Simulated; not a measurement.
# Relaxation around Ca on the Ru site in P₄Ru

Ca on the Ru site in P₄Ru, a crystal with space group P2₁/c: charge state −2, in a supercell of 40 atoms. The atoms were relaxed with LDA.

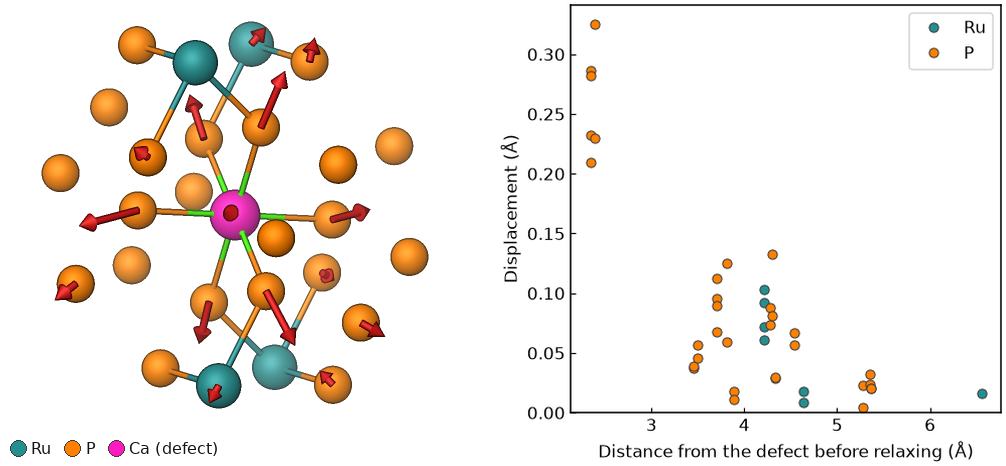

Left: the surroundings of the defect before relaxing, with arrows 5 times as long as the displacements. Right: how far each other atom moves.

The nearest neighbours of the Ca atom are six P. Their distance from it grows from 2.36 to 2.61 Å on average. Ca itself leaves the site's centre by 0.10 Å. The largest displacement of another atom is 0.33 Å; beyond 4.5 Å, half the shortest distance between a defect and its periodic image, no atom moves by more than 0.07 Å.

Measured cost: 80 s on 2 threads of Arm Neoverse V2, shared host (relaxation of atoms, LDA, CaP32Ru7, 40 atoms, charge -2, k-mesh 1×1×1, cutoff 420 eV).
